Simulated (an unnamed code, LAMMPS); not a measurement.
**Structural relaxation of a frame of liquid mixture of ethanethiol and H2O from 300 K (108 atoms)**

Wanted: the relaxed structure of a frame of liquid mixture of ethanethiol and H2O from 300 K (108 atoms) and its electronic structure.

Main program and level: unnamed code; Kohn-Sham DFT, LDA, PAW (set soft_2), plane waves.

## (1) Starting point

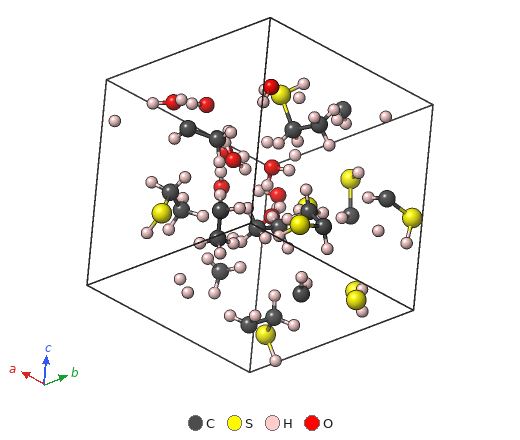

The cell as given, from a free direction (carbon dark grey, sulfur yellow, hydrogen pink, oxygen red). Bonds to atoms that aren't drawn are left out. Some periodic images of atoms are drawn too.

The cell holds 108 atoms: 18 C, 9 S, 72 H and 9 O. Cell: a = 11.120 Å, b = 11.120 Å, c = 11.120 Å, α = 90.0°, β = 90.0°, γ = 90.0°. 9 ethanethiol, 9 H2O placed at random, at 0.871 g/cm³; overlaps pushed apart, then 10 ps at 450 K with MMFF94 bonds, angles, torsions, charges and radii (Halgren, J. Comput. Chem. 17, 490 (1996)) in harmonic and 12-6 forms; SPC/E water (Berendsen, Grigera and Straatsma, J. Phys. Chem. 91, 6269 (1987)). Snapshot after 20 ps at 300 K and fixed volume.

Before any run, some limits are plain. The network of contacts between molecules at the start is that of the classical potential that made the cell. The functional has no dispersion term, which matters for the binding between molecules or layers, where LDA binds through overlap of densities alone. Only the Γ point is sampled, in a cell whose shortest periodic width is 11 Å.

## (2) Single point at the start

A single point comes first, to see the forces before anything moves.

The input, input.yaml:

```yaml
crystal:
  lattice:
    - [11.1203, 0.0, 0.0]
    - [0.0, 11.1203, 0.0]
    - [0.0, 0.0, 11.1203]
  atoms:
    - { symbol: C, position: [0.26042, 0.03493, 0.37013] }
    - { symbol: C, position: [0.19052, 0.97137, 0.4705] }
    - { symbol: S, position: [0.03425, 0.97385, 0.44246] }
    - { symbol: H, position: [0.35125, 0.04666, 0.39059] }
    [... 98 atom lines left out ...]
    - { symbol: O, position: [0.89041, 0.32088, 0.83968] }
    - { symbol: H, position: [0.95362, 0.25832, 0.82639] }
    - { symbol: H, position: [0.92185, 0.40116, 0.81413] }
    - { symbol: O, position: [0.33494, 0.38141, 0.73962] }
    - { symbol: H, position: [0.30982, 0.46334, 0.71236] }
    - { symbol: H, position: [0.29517, 0.31922, 0.68826] }
kpoints:
  mp_grid: { grid: [1, 1, 1] }
hamiltonian:
  xc: lda
scf:
  occupations: { method: fixed }
output:
  forces: true
  stress: true
  populations: true
  dos:
    method: { smearing: { sigma: 0.08 } }
    de: 0.1
    projected: { site_lists: { C: [C], H: [H], O: [O], S: [S] } }
  eigenvalues: true
```

On the command line:

```
$ dft run input.yaml --threads 4 --pin off --max-ram 8192MiB --backend cpu --events-out ev --progress --plain --runs-dir out
```

It took 9.7 s on 4 threads of Arm Neoverse V2, shared host; peak memory 1.2 GiB.

Read from the output:

| Property | Result |
| --- | --- |
| free energy | -18326.8217 eV |
| free energy per atom | -169.6928 eV/atom |
| SCF cycles | 10 |
| pressure | 0.189 GPa |
| r.m.s. force component | 0.7933 eV/Å |
| longest force | 4.029 eV/Å |
| Fermi energy | -0.9856 eV |
| gap (highest filled to lowest empty level) | 2.735 eV |
| spilling of the projection | 0.01265 |

The r.m.s. force component of 0.79 eV/Å and the pressure of 0.19 GPa set the starting point.

Length of the force by element:

```csv
element,coordination,atoms,mean length of the force (eV/Å),spread,least,most
C,all,18,1.90,1.02,0.181,4.03
H,all,72,0.964,0.662,0.185,3.89
O,all,9,0.738,0.403,0.176,1.52
S,all,9,1.23,0.463,0.428,2.14
```

## (3) Cell and atoms relaxed

The cell is relaxed with the atoms, since the starting lattice needn't suit this functional.

input.yaml, the sections that differ from step 2:

```yaml
output:
  forces: true
relax:
  f_tol: 0.05
  max_steps: 200
  cell: {}
# crystal, kpoints, hamiltonian, scf: as in step 2
```

Run time: 4.9 min. Hardware: 4 threads; peak memory 1.1 GiB.

Step by step (22 of 71):

```csv
step,energy less that of the first step (eV),largest force component (eV/Å),pressure (GPa),volume (Å³)
1,0.0000,3.9896,0.19,1375.15
4,-5.5702,0.7233,-0.48,1194.26
8,-6.8641,0.3434,-0.24,1079.97
11,-7.2139,0.9255,-0.11,1068.53
14,-7.5133,0.7182,-0.05,1051.54
18,-7.7745,0.3178,-0.17,1039.10
21,-7.8806,0.4065,-0.04,1037.05
24,-7.9659,0.1572,-0.03,1031.56
28,-8.0994,0.1380,-0.12,1019.03
31,-8.1764,0.1235,-0.13,1018.60
34,-8.2615,0.2812,-0.02,1010.48
38,-8.3901,0.3634,-0.03,1001.66
41,-8.4385,0.4337,0.00,999.39
44,-8.5011,0.2525,-0.07,994.33
48,-8.5061,0.1992,0.03,990.71
51,-8.3231,0.0741,0.01,967.21
54,-8.3680,0.1692,-0.09,957.64
58,-8.3624,0.4293,0.23,962.36
61,-8.4049,0.0859,-0.02,961.36
64,-8.4047,0.0443,-0.05,963.91
68,-8.3363,0.0314,-0.07,966.03
71,-8.3396,0.0269,0.00,961.18
```

Relaxation steps 33, 40, 48, 58 were tried and not accepted.

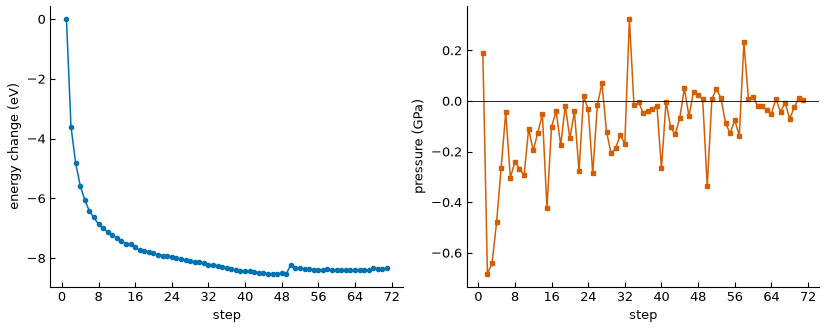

Energy and pressure along the relaxation.

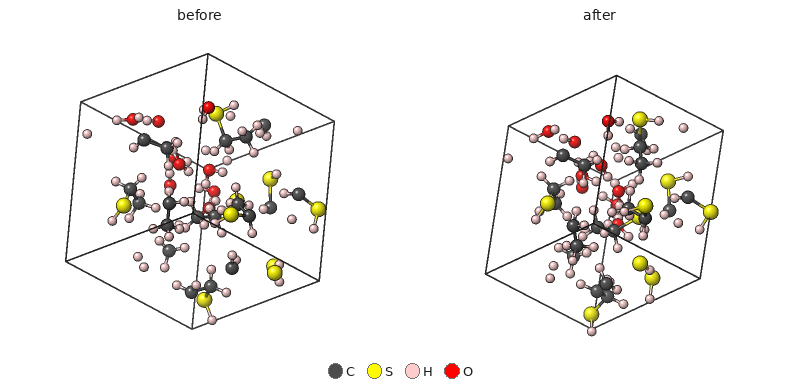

Before and after, at one scale. Bonds to atoms that aren't drawn are left out.

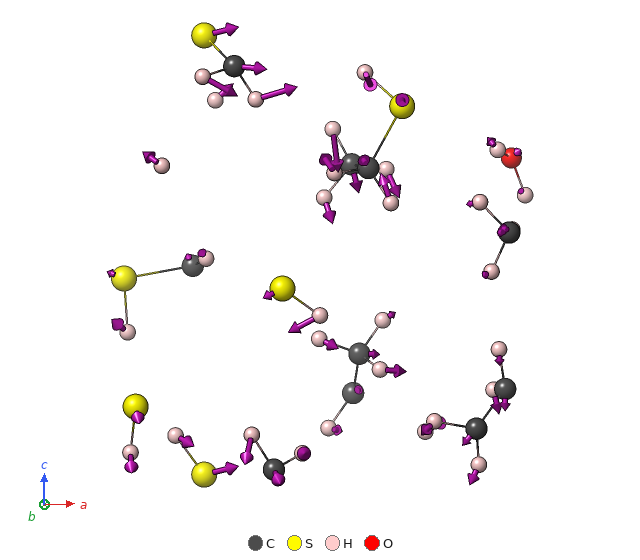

Displacements in the relaxation, scaled, measured against the changing cell; the longest in the cell stands for 2.66 Å. Drawn is a slice 4 Å thick, seen along the normal of the ac plane. Bonds to atoms that aren't drawn are left out.

```csv
cell as run,before,after,change
a (Å),11.120,9.658,-13.1 %
b (Å),11.120,9.710,-12.7 %
c (Å),11.120,10.338,-7.0 %
α (°),90.00,84.75,-5.8 %
β (°),90.00,93.82,+4.2 %
γ (°),90.00,86.51,-3.9 %
volume (Å³/atom),12.73,8.90,-30.1 %
```

The atoms that moved most (Å, as changes of fractional coordinates times the final cell):

```csv
atom,dx,dy,dz,length
H81,0.482,2.448,-0.927,2.661
H40,-0.080,-2.509,0.206,2.518
H72,0.998,1.944,0.346,2.212
H26,-1.433,-1.558,0.488,2.172
H77,0.292,0.648,-2.007,2.129
H44,1.809,-0.809,0.623,2.077
H42,-0.408,-1.470,-1.201,1.941
H86,-1.135,1.268,-0.644,1.819
```

The relaxation changed the energy by -77.2 meV/atom, and atoms moved by 1.1 Å r.m.s., 2.7 Å at most.

## (4) Local order after relaxation

Bonds before and after, by the cutoffs listed below:

```csv
pair,bonds before,bonds after,mean before (Å),mean after (Å),spread before (Å),spread after (Å)
H-C,45,45,1.090,1.104,0.032,0.002
H-O,18,18,1.000,1.011,0.000,0.020
H-S,9,9,1.354,1.374,0.025,0.012
C-C,9,9,1.509,1.498,0.018,0.002
C-S,9,9,1.805,1.811,0.037,0.005
```

Density 1.25 g/cm³, 8.900 Å³ an atom.

g(r), total and by pair (bins of 0.2 Å):

```csv
r (Å),total,H-H,H-C,H-O,H-S,C-C,C-O
0.90,0.41,0.00,0.00,3.73,0.00,0.00,0.00
1.10,3.08,0.00,10.50,6.70,0.00,0.00,0.00
1.30,0.31,0.00,0.00,0.00,2.81,0.00,0.00
1.50,0.49,0.06,0.00,1.80,0.00,9.63,0.00
1.70,1.02,2.08,0.00,0.83,0.00,0.00,0.00
1.90,0.25,0.08,0.00,0.33,0.00,0.00,0.00
2.10,1.15,0.97,2.84,0.14,0.65,0.00,0.00
2.30,0.74,0.91,0.26,0.55,1.94,0.00,0.00
2.50,1.21,2.06,0.38,0.56,0.69,0.00,0.00
2.70,0.74,0.79,0.57,0.63,0.65,0.00,0.00
2.90,0.94,0.81,0.92,2.01,1.38,0.00,0.00
3.10,1.15,1.15,1.02,1.41,1.67,0.23,0.71
3.30,0.87,0.74,0.97,1.19,0.96,0.41,1.07
3.50,0.99,0.93,0.99,1.00,0.86,1.73,1.97
3.70,1.15,1.03,1.08,1.07,0.98,0.89,2.42
3.90,1.04,1.17,0.91,0.74,0.74,0.93,1.58
4.10,0.89,0.83,0.91,0.92,0.92,1.12,1.24
4.30,1.06,1.01,1.23,1.09,0.99,1.02,1.14
4.50,0.98,0.93,1.08,1.01,0.93,0.93,0.81
4.70,1.02,1.09,0.80,1.17,1.26,0.95,0.85
```

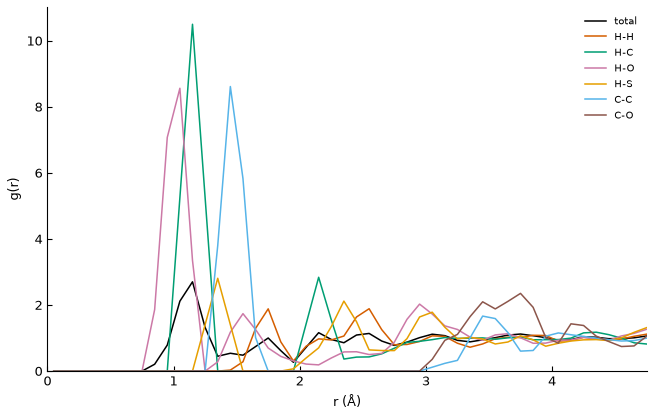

Pair distribution functions, lightly smoothed.

Bonds by pair of elements; cutoffs follow the first minimum of g(r), held within bounds set by covalent radii, and pairs that aren't listed don't count as bonded:

```csv
pair A-B,cutoff (Å),bonds,mean length (Å),spread (Å),shortest (Å),B about A,A about B
H-C,1.34,45,1.10,0.002,1.10,0.625,2.5
H-O,1.21,18,1.01,0.02,0.985,0.25,2
H-S,1.7,9,1.37,0.012,1.36,0.125,1
C-C,1.85,9,1.50,0.002,1.50,1,1
C-S,2.21,9,1.81,0.005,1.80,0.5,1
```

How many atoms have how many bonded neighbours:

```csv
element,mean,1,2,4
C,4,0,0,18
H,1,72,0,0
O,2,0,9,0
S,2,0,9,0
```

Bond angles, per cent of each kind in bins of 5°:

```csv
angle (°),C-C-H,H-C-H,H-C-S
100–105,0.0,0.0,38.9
105–110,11.1,100.0,61.1
110–115,88.9,0.0,0.0
```

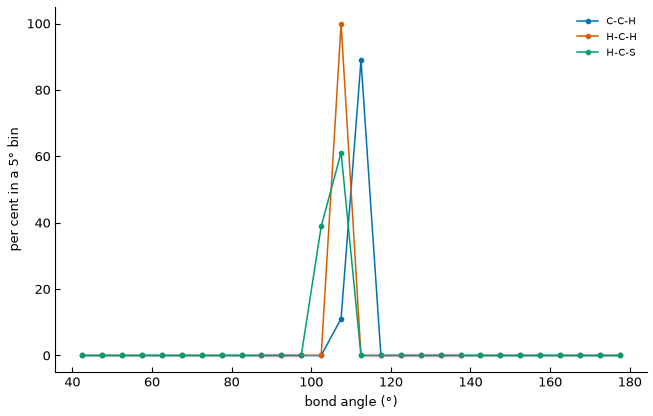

Distributions of the most common bond angles.

Bond angles (no mean is given where the spread exceeds 20°):

```csv
angle,count,mean (°),spread (°)
C-C-H,45,111,0.9
H-C-H,36,108,0.6
H-C-S,18,106,1.8
C-C-S,9,113,1
C-S-H,9,96.4,1
```

First main peaks of g(r), for some of the pairs, lie near 1.8 Å (H-H), 1.1 Å (H-C), 1.0 Å (H-O), 1.4 Å (H-S), 1.5 Å (C-C) and 3.7 Å (C-O). By these cutoffs all C atoms have 4, all H atoms have 1, all O atoms have 2 and all S atoms have 2 bonded neighbours. The C-C-H angle averages 111° with a spread of 0.9°.

## (5) Single point at the relaxed geometry

The electronic structure is read at the final geometry, in a run of its own.

The input, input.yaml:

```yaml
crystal:
  lattice:
    - [9.64773, 0.30305, -0.34026]
    - [0.30305, 9.69463, 0.46389]
    - [-0.34026, 0.46389, 10.32194]
  atoms:
    - { symbol: C, position: [0.26485, 0.00605, 0.39342] }
    - { symbol: C, position: [0.17656, 0.95439, 0.49932] }
    - { symbol: S, position: [0.99253, 0.99364, 0.455] }
    - { symbol: H, position: [0.37519, 0.97317, 0.41962] }
    [... 98 atom lines left out ...]
    - { symbol: O, position: [0.93548, 0.33341, 0.87273] }
    - { symbol: H, position: [0.99221, 0.26054, 0.83001] }
    - { symbol: H, position: [0.96485, 0.42622, 0.84347] }
    - { symbol: O, position: [0.32511, 0.42339, 0.66504] }
    - { symbol: H, position: [0.27075, 0.49001, 0.71126] }
    - { symbol: H, position: [0.25299, 0.37042, 0.61388] }
kpoints:
  mp_grid: { grid: [1, 1, 1] }
hamiltonian:
  xc: lda
scf:
  occupations: { method: fixed }
output:
  forces: true
  stress: true
  populations: true
  dos:
    method: { smearing: { sigma: 0.08 } }
    de: 0.1
    projected: { site_lists: { C: [C], H: [H], O: [O], S: [S] } }
  eigenvalues: true
  write_density: true
  write_potential: true
  volumetric_format: npy
  elf: true
```

Elapsed: 7.4 s, on 4 threads; peak memory 0.94 GiB; 27 s of CPU time.

Read from the output:

* free energy: -18335.1612 eV
* free energy per atom: -169.7700 eV/atom
* SCF cycles: 9
* pressure: 0.005123 GPa
* r.m.s. force component: 0.00789 eV/Å
* longest force: 0.03224 eV/Å
* Fermi energy: 0.2948 eV
* gap (highest filled to lowest empty level): 4.002 eV
* spilling of the projection: 0.01032

Löwdin charges by element (they lack the spilled electrons, 0.024 e an atom on average):

```csv
element,coordination,atoms,mean charge (e),spread,least,most
C,all,18,-0.407,0.0619,-0.478,-0.34
H,all,72,0.222,0.0821,0.108,0.378
O,all,9,-0.684,0.0191,-0.723,-0.649
S,all,9,0.0117,0.019,-0.0234,0.047
```

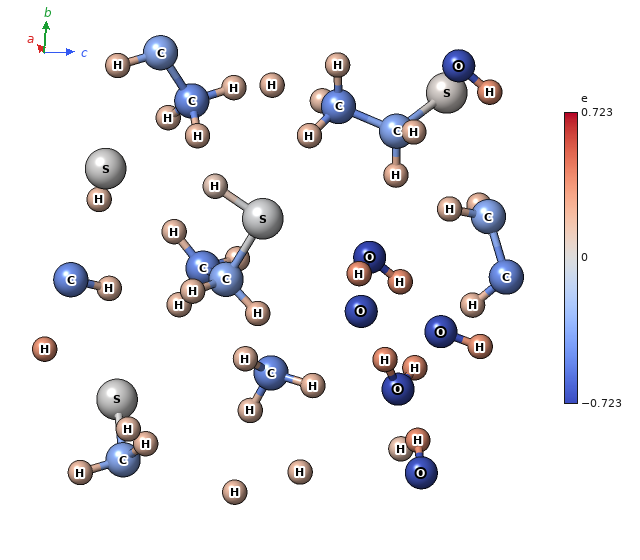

Atoms coloured by Löwdin charge. Drawn is a slice 4 Å thick, seen along the normal of the bc plane. Bonds to atoms that aren't drawn are left out.

States in the cell by windows of 1 eV, zero at the Fermi level; the larger projections on atomic orbitals stand beside the total:

```csv
from (eV),to (eV),total,H s,C p,S p,O p
-10,-9,15.5,5.4,2.9,1.1,0.1
-9,-8,6.4,2.0,0.5,0.3,2.6
-8,-7,12.0,3.6,0.1,0.2,8.0
-7,-6,15.6,4.1,7.0,1.8,2.0
-6,-5,26.7,6.1,12.3,3.6,3.3
-5,-4,24.2,4.8,11.2,3.9,3.2
-4,-3,31.1,8.1,11.4,3.9,6.1
-3,-2,33.6,7.4,9.7,7.3,7.8
-2,-1,14.7,0.7,1.2,1.4,11.1
-1,0,17.5,1.0,1.1,14.1,1.0
0,1,0.6,0.0,0.0,0.5,0.0
1,3,0.0,0.0,0.0,0.0,0.0
3,4,1.3,0.5,0.1,0.3,0.0
4,5,14.9,3.7,2.1,3.9,0.1
```

The curve was stored every 0.100 eV, coarse against its broadening of 0.08 eV, so these counts are rough.

With fixed occupations the program's Fermi level is the highest filled level; weight inside the gap is the broadening of levels at its edges.

Between -20 and -10 eV lie 54 more states.

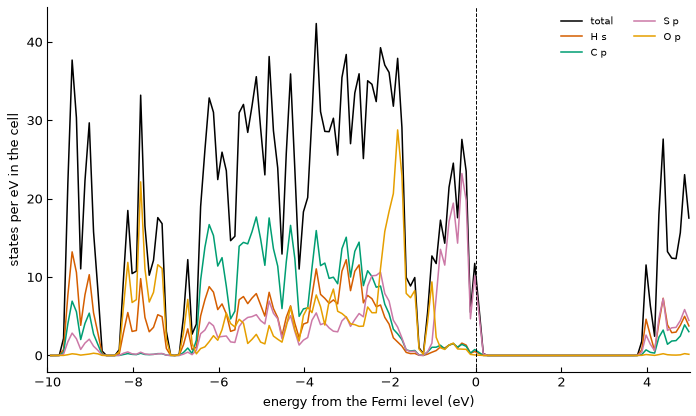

Total and projected density of states, with the broadening of the input.

The levels nearest the highest filled one (over half full), pooled over k-points and spins:

```csv
level less the highest filled one (eV),occupation
-0.558,2
-0.467,2
-0.337,2
-0.279,2
-0.232,2
0,2
4.00,0
4.30,0
4.36,0
4.42,0
4.60,0
4.76,0
```

Mean Löwdin charges: C -0.41, H +0.22, O -0.68, S +0.01 e (they miss 1.0 % of the electrons, so they add up to more than the cell's charge).

Runs without a result: total_charge = -1 (refused).

1 further run on a deliberately doubtful input is not shown.

## (6) Results

```json
{"energy change in the relaxation": "-77.22 meV/atom", "r.m.s. displacement": "1.079 Å", "largest displacement": "2.661 Å", "free energy per atom": "-169.7700 eV/atom", "pressure": "0.005123 GPa", "r.m.s. force component": "0.00789 eV/Å", "gap (highest filled to lowest empty level)": "4.002 eV", "wall time of the 3 DFT runs": "5.2 min"}
```

Relaxation lowers the energy by 77.2 meV/atom and moves atoms by 1.1 Å r.m.s.; the r.m.s. force component goes from 0.79 to 0.0079 eV/Å, the pressure goes from 0.19 to 0.0051 GPa, and the gap from 2.74 to 4.00 eV. Displacements are taken in the final cell, so they leave out its strain. By the final cutoffs no bond was broken or made. The cell shrank by 30.1 % in volume. From the first step to the last the energy fell by 8.340 eV, and the largest move was 2.66 Å (H81). The H-S bonds change most in mean length: from 1.354 Å (spread 0.025) to 1.374 Å (spread 0.012). Counting bonds as in the table, all C atoms have 4, all H atoms have 1, all O atoms have 2 and all S atoms have 2 bonded neighbours. Between filled and empty levels lie 4.00 eV (at Γ alone); a local or semilocal functional tends to put such gaps too low. In a disordered cell it changes from sample to sample and from frame to frame.

Caveats: The network of contacts between molecules at the start is that of the classical potential that made the cell; in DFT atoms moved by 1.1 Å r.m.s.

[Logs are printed without paths, hosts, clocks, repeated set-up lines and the standing remarks that a program may print on its own settings, such as how far it seeks lower states.]

[Hosts, paths, dates, database ids (printed as entryN), source tags and the programs' standing remarks are cut or masked in the printed files.]

[The MMFF94 radii named for the starting cell were scaled by 0.96; in molecules described by MMFF94, hydrogen bound to N, O or S took a small fixed 12-6 site in their place.]
